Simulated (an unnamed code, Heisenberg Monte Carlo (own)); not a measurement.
# FeNi (Tetrataenite): a mean-field model with two kinds of site, by hand

FeNi (Tetrataenite) holds two kinds of magnetic site. Work out the mean-field ordering temperature by hand from the computed couplings, and check the program's value.

Program: the unnamed code. Level of theory: LDA; plane-wave spin-polarised DFT, collinear, default PAW files, exchange couplings from one run's states. Results are calculated unless marked as measured.

In doubt: couplings from runs with rigid moments are approximate, which bears on exchange couplings and what follows from them.

## Step 1: The structure

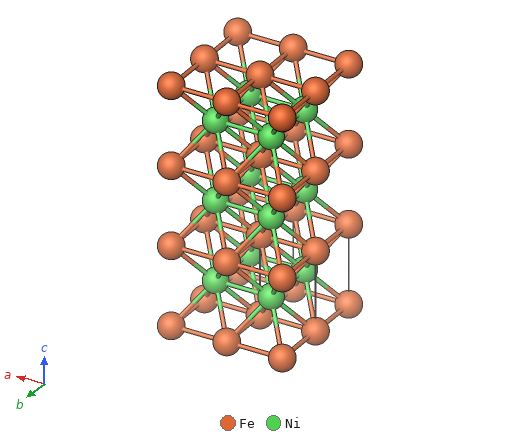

The starting structure, seen from a free direction (iron orange, nickel green). 2×2×3 cells are drawn. Some periodic images of atoms are drawn too.

## Step 2: Given

Contents of input.yaml:

```yaml
crystal:
  lattice:
    - [2.533, 0.0, 0.0]
    - [0.0, 2.533, 0.0]
    - [0.0, 0.0, 3.582]
  atoms:
    - { symbol: Fe, position: [0.0, 0.0, 0.0], spin: 2.6 }
    - { symbol: Ni, position: [0.5, 0.5, 0.5], spin: 0.7 }
magnetization:
  spin_polarized: true
kpoints:
  mp_grid: { grid: [16, 16, 12] }
  band_path:
    path:
      - [0.0, 0.0, 0.0]
      - [0.0, 0.5, 0.0]
      - [0.5, 0.5, 0.0]
      - [0.0, 0.0, 0.0]
      - [0.0, 0.0, 0.5]
      - [0.0, 0.5, 0.5]
      - [0.5, 0.5, 0.5]
    npoints: 11
hamiltonian:
  xc: lda
scf:
  occupations: { method: fermi_dirac, width: 0.1 }
  lower_state_search: "off"
output:
  write_bands: true
  eigenstates:
    nscf_kmesh: { grid: [16, 16, 12] }
    top_band: c34
    exchange_couplings: { magnetic: [{ species: Fe }, { species: Ni }] }
checkpoint:
  read: ground.run
```

Started as:

```bash
> dft run input.yaml --threads 4 --pin off --max-ram 8192MiB --backend cpu --events-out ev --progress --plain --runs-dir out
```

Numbers of over 12 decimals in the logs are rounded to 6 here.

The program printed:

```text
[...]
k-point 0 ↑: bands = [... 13 lower, 14.9056, 15.9097, 16.0155, 16.7711, 16.9771, 16.9771, 19.6269, 26.4244, ... 2 higher]
  k-point 1 ↑: bands = [... 13 lower, 14.9072, 15.8781, 16.0279, 16.7578, 16.9280, 16.9280, 19.1741, 27.0195, ... 2 higher]
  k-point 2 ↑: bands = [... 13 lower, 14.9870, 15.7870, 16.0644, 16.7189, 16.7880, 16.7880, 18.1527, 28.4747, ... 2 higher]
  k-point 314 ↓: bands = [... 13 lower, 15.8528, 16.5668, 17.6201, 18.4311, 19.7741, 25.5523, 25.5523, 25.6489, ... 2 higher]
[key lines of the parts left out:]
SCF converged after 2 iterations
Magnetization: 3.2115 μB (18.6057 up, 15.3943 down)
Free energy (F): -10193.265656 eV
Fermi energy:    17.360188 eV
```

Elapsed: 18 min, on 4 threads of Arm Neoverse V1, shared host; peak memory 1.6 GiB; 73 min of CPU time.

This run about the ferromagnetic state, at constrained moments, gave the couplings below, with E = −Σ J_ij e_i·e_j over ordered pairs of unit vectors. The magnetic atoms fall into two kinds: Fe(A) (Fe1) and Ni(B) (Ni2). For one atom of each kind the table lists the shells whose term z × |J| reaches 5 % of the larger total from either end (a cut chosen so that the result stays within 4 % of the full sum); s is +1 for parallel and −1 for opposed moments in this state.

| from | to | distance (Å) | z | s | J (meV) | z s J (meV) |
| --- | --- | --- | --- | --- | --- | --- |
| Fe(A) | Fe(A) | 2.53 | 4 | +1 | 9.43 | 37.7 |
| Fe(A) | Fe(A) | 3.58 | 4 | +1 | 8.39 | 33.6 |
| Fe(A) | Fe(A) | 4.39 | 8 | +1 | 1.14 | 9.12 |
| Fe(A) | Fe(A) | 5.07 | 8 | +1 | -3.6 | -28.8 |
| Fe(A) | Fe(A) | 5.07 | 4 | +1 | -5.99 | -24.0 |
| Fe(A) | Fe(A) | 5.66 | 8 | +1 | -1.2 | -9.6 |
| Fe(A) | Fe(A) | 7.60 | 4 | +1 | 3.05 | 12.2 |
| Fe(A) | Ni(B) | 2.53 | 8 | +1 | 12.3 | 98.4 |
| Fe(A) | Ni(B) | 4.39 | 16 | +1 | 1.11 | 17.8 |
| Ni(B) | Fe(A) | 2.53 | 8 | +1 | 12.3 | 98.4 |
| Ni(B) | Fe(A) | 4.39 | 16 | +1 | 1.11 | 17.8 |
| Ni(B) | Ni(B) | 2.53 | 4 | +1 | 2.66 | 10.6 |

## Step 3: The molecular fields

Let m_A and m_B be the thermal means along each atom's own direction. Each pair counts twice, so an atom of kind a feels h_a = 2 Σ_b M_ab m_b, with M_ab the sum of z s J from a to the atoms of kind b. For classical unit spins m_a ≈ h_a/(3 k_BT) near the transition, so order sets in where k_BT = (2/3) λ, with λ the largest eigenvalue of M.

| M (meV) | to Fe(A) | to Ni(B) |
| --- | --- | --- |
| from Fe(A) | 30.24 | 116.2 |
| from Ni(B) | 116.2 | 10.64 |

λ = (M_AA + M_BB)/2 + √[((M_AA − M_BB)/2)² + M_AB M_BA] = 20.44 + √[(9.800)² + 13493] = 137 meV, so T = 2 × 137.0 / (3 × 0.08617) = 1060 K. The program, with all shells, gives 1072 K.

## Step 4: Results

```json
{
 "largest eigenvalue of M": "137 meV",
 "mean-field temperature by hand": "1060 K",
 "mean-field temperature of the program": "1072 K"
}
```

In words: The 2 × 2 matrix gives a mean-field temperature of 1060 K, 1.1 % from the program's value. The eigenvector has m_B/m_A = 0.92: just below the transition both kinds order alike. With fluctuations the other estimates are 794 K by Tyablikov, 804 K by Monte Carlo (own code), smoothed heat-capacity peak and 914 K by its susceptibility peak.

What this leaves open: On simple test lattices, Monte Carlo cells of this size put the heat-capacity peak about 5 % under the transition. Couplings at another state differ pair by pair by 45 % of their summed size (both at rigid moments); this tests the other formula, not the couplings tabled. In sibling runs with other settings (the kind of rotation, doping and strain; 9 of 9 at rigid moments) the mean-field temperature, where this order stays the lowest by its couplings, runs from 734 to 1023 K; it is not, or not firmly, in 1 (-0.8 electrons a cell). This exercise is set only for crystals whose listed pairs give the program's mean-field value within 4 %, so that agreement is no test of the method. Temperatures are for classical spins of fixed length. Moments collapsed or turned in other starts, so a Heisenberg model is a rough guide here. The cell is a database entry; whether it is the phase that this substance takes at low temperature was not checked, so the results belong to this structure alone. The program's own search for lower states was off in the run that this rests on.

[Logs and program files are shortened in this print: banners, set-up blocks, solver, clock and traceback lines can be left out without a mark of their own.]

[Logs are printed without paths, hosts, clocks, repeated set-up lines and the standing remarks that a program may print on its own settings, such as how far it seeks lower states.]

[Hosts, paths, dates, database ids (printed as entryN), source tags and the programs' standing remarks are cut or masked in the printed files.]

[Where a cell is said to come from a database of computed structures, the database is the Materials Project.]
